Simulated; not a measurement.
# B(OH)3 (BH₃O₃): single points with varied inputs

Aim: run B(OH)3 (BH₃O₃) under a spread of inputs, and see what each costs and gives.

Computed with an electronic-structure code, Gaussian basis. Level: the settings change from run to run.

## (1) The molecule

An earlier r2SCAN-D4 in a triple-zeta def2 set relaxation fixed the geometry.

7 atoms, charge 0, spin multiplicity 1.

Atoms are counted from 1 here; the program's logs count them from 0.

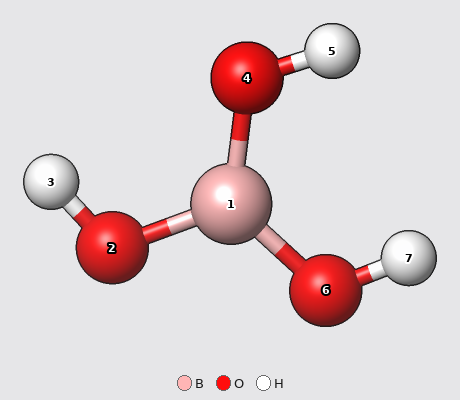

The geometry (boron pink, oxygen red, hydrogen white); atoms are numbered from 1 in the order of the file.

## (2) PBE0/aug-cc-pVDZ

Options: atoms shaken by 0.15 Å, D4 dispersion, relativity set to none.

in.yaml reads:

```yaml
crystal:
  periodic: [false, false, false]
  atoms:
    - {symbol: B, position_ang: [0.136441, -0.048189, -0.019982]}
    - {symbol: O, position_ang: [1.464508, 0.026566, -0.417690]}
    - {symbol: H, position_ang: [1.797551, 0.762264, -0.270886]}
    - {symbol: O, position_ang: [-0.332567, 1.061405, 0.367565]}
    - {symbol: H, position_ang: [-1.401930, 1.199206, 0.525294]}
    - {symbol: O, position_ang: [-0.359731, -1.169637, -0.209392]}
    - {symbol: H, position_ang: [-1.573804, -1.104356, 0.066615]}
basis:
  gaussian: {orbitals: aug-cc-pVDZ}
hamiltonian: {xc: {name: PBE0}, dispersion: d4, pseudopotentials: {relativity: none}}
scf: {omitted_lower_state_checks: [starts]}
output: {forces: true}
```

The run is started by

```
$ dft run in.yaml --threads 4 --pin off --events-out ev --progress --plain --max-ram 3916MiB
```

What it wrote:

```text
Functional definition: PBE0
  name "PBE0"
  cite "Adamo & Barone, J. Chem. Phys. 110, 6158 (1999) doi:10.1063/1.478522"
  cite "Perdew, Burke & Ernzerhof, Phys. Rev. Lett. 77, 3865 (1996) doi:10.1103/PhysRevLett.77.3865"
  parent pbe
  parameter a = 0.25
  parameter kappa = 0.804
  parameter beta = 0.06672455060314922
  exchange = (1 - a)*pbe_x(kappa = kappa, mu = beta*pi^2/3) + a*exact_x
  correlation = pbe_c(beta = beta)
these checks for a lower state are left out or cut short: starts
933 factors; their error is unknown
mean field evaluation 1: about -6848.7157 eV, gradient 8.2e1 eV
mean field evaluation 2: about -6823.4916 eV, gradient 1.4e2 eV
mean field evaluation 4: about -6860.8706 eV, gradient 8.8e0 eV
mean field evaluation 8: about -6861.0005 eV, gradient 1.6e-1 eV
mean field evaluation 16: about -6861.0186 eV, gradient 5.6e-5 eV
mean field -6861.01858312 eV, -252.1377823643 hartree, gradient 5.6e-5 eV, S^2 0.000000; 0 other end points of the search recorded, 0 dependent functions left out
the calculation of the forces begins
reference -6861.01861728 eV, -252.1377836198 hartree; 16, 16 occupied and 103, 103 virtual orbitals, 933 factors
Total energy: -6861.09198153 eV, -252.1404797059 hartree
Atom 0 at     0.136441    -0.048189    -0.019982 Å, force     5.809122     1.804500    -1.554410 eV/Å
Atom 1 at     1.464508     0.026566    -0.417690 Å, force    -4.351808   -11.141731    -2.018196 eV/Å
Atom 2 at     1.797551     0.762264    -0.270886 Å, force     5.076581    11.058676     2.134947 eV/Å
Atom 3 at    -0.332567     1.061405     0.367565 Å, force    -7.149990     6.264724     2.853167 eV/Å
Atom 4 at    -1.401930     1.199206     0.525294 Å, force     4.460108    -0.806634    -0.588710 eV/Å
Atom 5 at    -0.359731    -1.169637    -0.209392 Å, force    -9.739197    -6.621944     0.515329 eV/Å
Atom 6 at    -1.573804    -1.104356     0.066615 Å, force     5.895183    -0.557591    -1.342127 eV/Å
Dipole moment:    -0.776243     0.284314     0.246565 e Å
Checks for a lower state left out: starts
```

It took 0.95 s on 4 threads of Intel Xeon Platinum 8488C, shared host.

Largest force 12.354 eV/Å, dipole 4.14 D.

## (3) RPA/def2-SVPD

Options: correlated electrons set to all.

in.yaml reads:

```yaml
crystal:
  periodic: [false, false, false]
  atoms:
    - {symbol: B, position_ang: [0.173589, -0.126893, -0.075815]}
    - {symbol: O, position_ang: [1.497129, -0.209044, -0.393956]}
    - {symbol: H, position_ang: [1.946712, 0.630232, -0.256338]}
    - {symbol: O, position_ang: [-0.316170, 1.081053, 0.377728]}
    - {symbol: H, position_ang: [-1.252533, 1.096624, 0.591031]}
    - {symbol: O, position_ang: [-0.560045, -1.273379, -0.236417]}
    - {symbol: H, position_ang: [-1.488672, -1.198592, -0.006243]}
basis:
  gaussian: {orbitals: def2-SVPD}
hamiltonian: {xc: {name: HF}}
correlation: {method: rpa, electrons: all}
scf: {omitted_lower_state_checks: [starts]}
```

Same command.

What it wrote:

```text
Functional definition: HF
  name "HF"
  cite "Fock, Z. Phys. 61, 126 (1930) doi:10.1007/BF01340294"
  parent pbe
  exchange = exact_x
  correlation = 0
these checks for a lower state are left out or cut short: starts
1099 factors; integrals over basis functions are off by at most 1.0e-3 eV
mean field evaluation 1: about -6826.0514 eV, gradient 5.0e1 eV
mean field evaluation 2: about -6826.0543 eV, gradient 5.0e1 eV
mean field evaluation 4: about -6830.4777 eV, gradient 2.8e0 eV
mean field evaluation 8: about -6830.5036 eV, gradient 1.2e-4 eV
mean field -6830.50361920 eV, -251.0163781240 hartree, gradient 1.5e-6 eV, S^2 0.000000; 0 other end points of the search recorded, 0 dependent functions left out
reference -6830.50361920 eV, -251.0163781240 hartree; 16, 16 occupied and 97, 97 virtual orbitals, 1099 factors
Total energy: -6850.84110416 eV, -251.7637669109 hartree
Checks for a lower state left out: starts
```

Wall time 0.75 s (4 threads of Intel Xeon Platinum 8488C, shared host).

## (4) wB97M-V/6-31++G**

Set apart from the defaults: finite nuclei, high accuracy.

Edit in.yaml of step 3 so:

```diff
@@ -11,5 +11,4 @@
 basis:
-  gaussian: {orbitals: def2-SVPD}
-hamiltonian: {xc: {name: HF}}
-correlation: {method: rpa, electrons: all}
-scf: {omitted_lower_state_checks: [starts]}
+  gaussian: {orbitals: "6-31++G**", nuclear_model: gaussian}
+hamiltonian: {xc: {name: wB97M-V}}
+accuracy: high
```

Same command.

What it wrote:

```text
Functional definition: wB97M-V
  name "wB97M-V"
  cite "Mardirossian & Head-Gordon, J. Chem. Phys. 144, 214110 (2016) doi:10.1063/1.4952647"
  cite "Becke, J. Chem. Phys. 107, 8554 (1997) doi:10.1063/1.475007"
  cite "Vydrov & Van Voorhis, J. Chem. Phys. 133, 244103 (2010) doi:10.1063/1.3521275"
  # Of w^i u^j: cxij and so on, Table III.
  parameter omega = 0.3/bohr
  parameter cx = 0.15
  parameter cx01 = 1.007
  parameter cx10 = 0.259
  parameter css00 = 0.443
  parameter css04 = -1.437
  parameter css10 = -4.535
  parameter css20 = -3.390
  parameter css43 = 4.278
  parameter cos00 = 1.000
  parameter cos10 = 1.358
  parameter cos20 = 2.924
  parameter cos21 = -8.812
  parameter cos60 = -1.390
  parameter cos61 = 9.142
  parameter b = 6.0
  parameter c = 0.01
  gx(w, u) = 1 - cx + cx01*u + cx10*w
  gss(w, u) = css00 + css04*u^4 + css10*w + css20*w^2 + css43*w^4*u^3
  gos(w, u) = cos00 + cos10*w + (cos20 + cos21*u)*w^2 + (cos60 + cos61*u)*w^6
  exchange = spin_sum(e_x_unif_sr(omega)*gx(b97_w, b97_u_x)) + cx*exact_x_sr(omega) + exact_x_lr(omega)
  correlation = spin_sum(e_c_pw_mod_same_spin*gss(b97_w, b97_u_same))
      + integral(e_c_pw_mod_opposite_spin*gos(b97_w_opposite, b97_u_opposite)) + vv10(b, c)
1927 factors; integrals over basis functions are off by at most 3.1e-9 eV
387 factors; integrals over basis functions are off by at most 2.6e-9 eV
mean field evaluation 1: about -6860.7624 eV, gradient 6.9e1 eV
mean field evaluation 2: about -6861.1147 eV, gradient 7.1e1 eV
mean field evaluation 4: about -6868.9665 eV, gradient 1.4e0 eV
mean field evaluation 8: about -6868.9639 eV, gradient 2.0e-2 eV
mean field evaluation 16: about -6868.9639 eV, gradient 3.9e-6 eV
mean field -6868.96390158 eV, -252.4297674321 hartree, gradient 3.4e-8 eV, S^2 0.000000; 0 other end points of the search recorded, 0 dependent functions left out
reference -6868.96391010 eV, -252.4297677454 hartree; 16, 16 occupied and 78, 78 virtual orbitals, 1927 factors
Total energy: -6868.96391010 eV, -252.4297677454 hartree
```

It took 7 s on 4 threads of Intel Xeon Platinum 8488C, shared host; peak memory 0.55 GiB.

## (5) PBE0/aug-cc-pVDZ

Set apart from the defaults: finite nuclei, D3(BJ) with three-body dispersion.

Edit in.yaml of step 4 so:

```diff
@@ -11,4 +11,5 @@
 basis:
-  gaussian: {orbitals: "6-31++G**", nuclear_model: gaussian}
-hamiltonian: {xc: {name: wB97M-V}}
-accuracy: high
+  gaussian: {orbitals: aug-cc-pVDZ, nuclear_model: gaussian}
+hamiltonian: {xc: {name: PBE0}, dispersion: d3bjatm}
+scf: {omitted_lower_state_checks: [starts]}
+output: {forces: true}
```

Same command.

What it wrote:

```text
Functional definition: PBE0
  name "PBE0"
  cite "Adamo & Barone, J. Chem. Phys. 110, 6158 (1999) doi:10.1063/1.478522"
  cite "Perdew, Burke & Ernzerhof, Phys. Rev. Lett. 77, 3865 (1996) doi:10.1103/PhysRevLett.77.3865"
  parent pbe
  parameter a = 0.25
  parameter kappa = 0.804
  parameter beta = 0.06672455060314922
  exchange = (1 - a)*pbe_x(kappa = kappa, mu = beta*pi^2/3) + a*exact_x
  correlation = pbe_c(beta = beta)
these checks for a lower state are left out or cut short: starts
933 factors; their error is unknown
mean field evaluation 1: about -6854.3305 eV, gradient 7.6e1 eV
mean field evaluation 2: about -6843.1590 eV, gradient 1.1e2 eV
mean field evaluation 4: about -6864.1724 eV, gradient 3.6e0 eV
mean field evaluation 8: about -6864.2093 eV, gradient 4.5e-2 eV
mean field -6864.20931634 eV, -252.2550396472 hartree, gradient 5.5e-5 eV, S^2 0.000000; 0 other end points of the search recorded, 0 dependent functions left out
the calculation of the forces begins
reference -6864.20935059 eV, -252.2550409059 hartree; 16, 16 occupied and 103, 103 virtual orbitals, 933 factors
Total energy: -6864.27872520 eV, -252.2575903759 hartree
Atom 0 at     0.173589    -0.126893    -0.075815 Å, force    -0.045310     0.038543     0.036786 eV/Å
Atom 1 at     1.497129    -0.209044    -0.393956 Å, force     0.103573     0.025966    -0.021174 eV/Å
Atom 2 at     1.946712     0.630232    -0.256338 Å, force    -0.057022    -0.053736    -0.002633 eV/Å
Atom 3 at    -0.316170     1.081053     0.377728 Å, force    -0.077418     0.060481     0.029693 eV/Å
Atom 4 at    -1.252533     1.096624     0.591031 Å, force     0.079554    -0.030942    -0.026854 eV/Å
Atom 5 at    -0.560045    -1.273379    -0.236417 Å, force    -0.074739    -0.063809    -0.005497 eV/Å
Atom 6 at    -1.488672    -1.198592    -0.006243 Å, force     0.071362     0.023497    -0.010320 eV/Å
Dipole moment:    -0.486169     0.306258     0.195289 e Å
Checks for a lower state left out: starts
```

Wall time 0.95 s (4 threads of Intel Xeon Platinum 8488C, shared host).

Largest force 0.109 eV/Å, dipole 2.91 D.

## (6) The runs in one table

| level | charge | multiplicity | geometry | functions | energy (eV) | time |
| --- | --- | --- | --- | --- | --- | --- |
| PBE0/aug-cc-pVDZ | 0 | 1 | shaken | 119 | -6861.092 | 0.95 s |
| RPA/def2-SVPD | 0 | 1 | relaxed | 113 | -6850.841 | 0.75 s |
| wB97M-V/6-31++G** | 0 | 1 | relaxed | 94 | -6868.964 | 7 s |
| PBE0/aug-cc-pVDZ | 0 | 1 | relaxed | 119 | -6864.279 | 0.95 s |

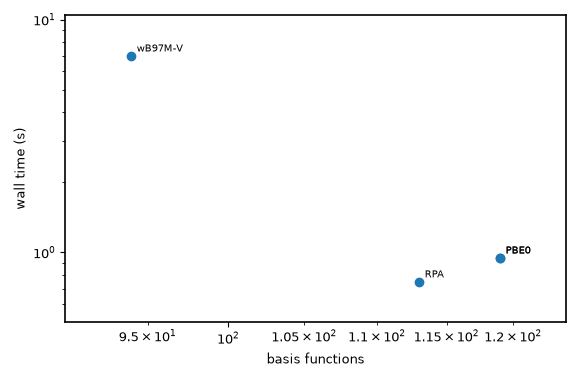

Wall time against the number of basis functions (shared host).

## (7) Summary of results

| quantity | value |
| --- | --- |
| runs | 4 |
| quickest | RPA/def2-SVPD, 0.75 s |
| slowest | wB97M-V/6-31++G**, 7 s |
| spread of total energies, same state and geometry | 18.1 eV |

In words: wB97M-V/6-31++G** took 9 times as long as RPA/def2-SVPD. The jobs differ in tasks and options as well as level. The totals spread over 18 eV; they can't be compared across methods or bases. At the r2SCAN-D4/def2-TZVP geometry and in the same state, the sound runs without point charges leave forces up to 0.11 eV/Å (PBE0/aug-cc-pVDZ), against 12.4 eV/Å where the atoms were moved.
